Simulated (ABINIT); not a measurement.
# Ta: heat capacity C_V against temperature, fitted and tested on a withheld row

System: Ta, 1 Ta in the cell, space group Im-3m. Cell as run: a = 2.809, b = 2.809, c = 2.809 Å, angles 109.5, 109.5, 109.5°, 1 atoms. From the study “Ta (Im-3m): electron-phonon coupling”.

Method: DFT LDA, scalar-relativistic, plane waves, PseudoDojo norm-conserving pseudopotentials (ABINIT 10.8.3). Settings shared by all rows: cutoff 25 Ha, 12×12×12 k-mesh, nonlocal form Legendre, Gaussian occupations, smearing width 0.01 Ha, 4×4×4 q-mesh, DOS mesh 20×20×20. The electron-phonon coupling of Ta (Im-3m) is intermediate, λ = 0.91 with ω_log = 168 K; the meshes were not tested. The base run prints -0.59 GPa, mostly the error of a finite basis; the relaxation, with a smoothed and higher cutoff, had brought the cell to rest. These are harmonic frequencies at zero temperature: anharmonic shifts and linewidths and thermal expansion are left out. Spin-orbit coupling is left out, which can matter for the heavy elements here.

Harmonic thermodynamic functions per atom, summed over the density of states scaled to three modes an atom; melting is ignored.

Results; the value marked ? is withheld:

| temperature (K) | heat capacity C_V (J/mol-atom/K) |
| --- | --- |
| 0 | 0.00 |
| 50 | 10.49 |
| 100 | 19.38 |
| 200 | 23.35 |
| 300 | ? |
| 400 | 24.53 |
| 500 | 24.68 |
| 600 | 24.76 |
| 700 | 24.81 |
| 800 | 24.84 |
| 900 | 24.86 |
| 1000 | 24.88 |

Choose a law, fit it, and give the withheld heat capacity C_V (temperature = 300 K).

**Law.** At high temperature the harmonic heat capacity approaches 3R as C_V = 3R (1 − Θ²/20T² + b/T⁴), a parabola in 1/T², with Θ the second-moment Debye temperature. Only rows above 0.85 × 3R are used. In symbols, C_V = c0 + c1 w + c2 w², w = 10⁴/T², with heat capacity C_V in J/mol-atom/K.

**Fit.** Least squares on 8 rows gives c0 = 24.9453, c1 = -6.7153 and c2 = 1.3356.

| temperature (K) | w | computed | fit | computed − fit |
| --- | --- | --- | --- | --- |
| 200 | 0.25 | 23.35 | 23.350 | 0.000 |
| 400 | 0.0625 | 24.53 | 24.531 | -0.001 |
| 500 | 0.04 | 24.68 | 24.679 | 0.001 |
| 600 | 0.027778 | 24.76 | 24.760 | 0.000 |
| 700 | 0.020408 | 24.81 | 24.809 | 0.001 |
| 800 | 0.015625 | 24.84 | 24.841 | -0.001 |
| 900 | 0.012346 | 24.86 | 24.863 | -0.003 |
| 1000 | 0.01 | 24.88 | 24.878 | 0.002 |

The intercept, 24.95, stands against 3R = 24.94 J/(mol K). From the linear term, Θ = √(−20 × 10⁴ c1 / c0) = 232 K.

**Prediction.** At temperature = 300 K, w = 0.11111, so the law predicts 24.216 J/mol-atom/K. The computed value is 24.22 J/mol-atom/K, within one unit of its last digit of the prediction. The row lies between fitted rows, so this is an interpolation. The miss is of the size of the rounding of the printed values.

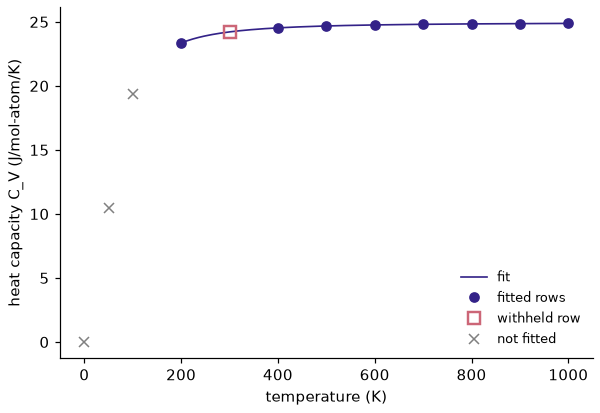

The rows, the fitted law and the withheld row.

Measured cost of this study's runs, whether or not they are used above (ABINIT, LDA, Ta, 1 atom, k-mesh 12×12×12, cutoff 25 Ha), on shared hosts:

| run | q-mesh | hardware | wall time |
| --- | --- | --- | --- |
| single point | – | 4 MPI ranks of Intel Xeon Platinum 8375C at 2.90GHz (Ice Lake) | 6.5 s |
| phonons by linear response | 4×4×4 | 4 MPI ranks of Intel Xeon Platinum 8375C at 2.90GHz (Ice Lake) | 15 min |
| phonon density of states | 4×4×4 | 1 thread of Intel Xeon Platinum 8375C at 2.90GHz (Ice Lake) | 0.74 s |

Each time is that of one step. Some steps read the files of earlier runs, which need not all be listed here.

[Hosts, paths, dates, database ids (printed as entryN), source tags and the programs' standing remarks are cut or masked in the printed files.]
